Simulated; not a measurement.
## Electronic structure of GaSb in real space

```
Sb Ga
1.0
     6.07694    0.00000    0.00000
     0.00000    0.00000   -6.07694
     0.00000    6.07694    0.00000
Sb Ga
4 4
Cartesian
  4.5577 1.5192 -4.5577
  1.5192 4.5577 -4.5577
  1.5192 1.5192 -1.5192
  4.5577 4.5577 -1.5192
  3.0385 0.0000 -3.0385
  0.0000 3.0385 -3.0385
  0.0000 0.0000 0.0000
  3.0385 3.0385 0.0000
```

Space group F-43m; computed pressure about 4 GPa in this cell.

Theory: Kohn-Sham DFT of a periodic cell, PBE, NC.

The density is the valence pseudo-density of a pseudopotential calculation; it isn't the true density close to the nuclei.

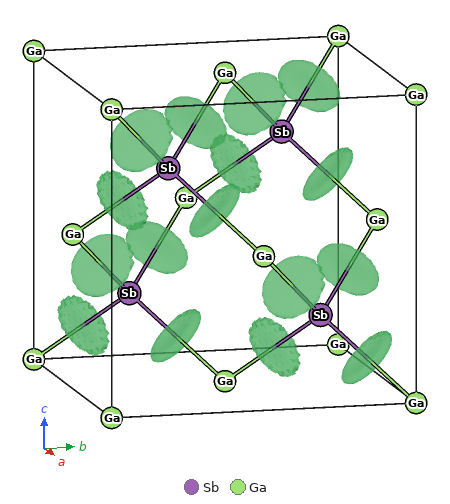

Figure 1. Isosurface of the ELF at 0.65 (green), seen slightly off an axis. Core shells and regions of very low density are left out. Sticks mark near contacts.

Question: Where are the electrons localised?

Answer: The ELF exceeds this value in 16 regions between bonded Ga–Sb atoms (shared pairs), counted in one cell of 8 atoms. Regions shared between cells count once. Profiles from the grid: Ga–Sb (2.63 Å): the ELF peaks at about 0.70 between the atoms.

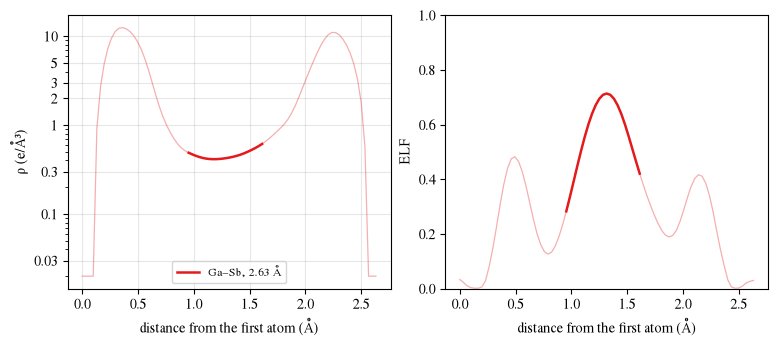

Figure 2. Valence electron density and ELF along straight lines between neighbouring atoms. Thin, pale parts lie inside the atomic spheres.

Question: What can be read from the curves?

Answer: Ga–Sb (2.63 Å): ρ is about 0.43 e/Å³ halfway; the ELF peaks at about 0.70 between the atoms.

Cost: the PBE single point behind this (2 atoms in its input) took 7.9 s on 2 threads of Arm Neoverse V1, with a peak memory of 0.38 GiB. Launch command: `dft run input.yaml --threads 2 --pin off --max-ram 5120MiB --backend cpu --events-out ev --progress --plain --runs-dir out`. The host was shared, so the time is rough. The program was a development build.
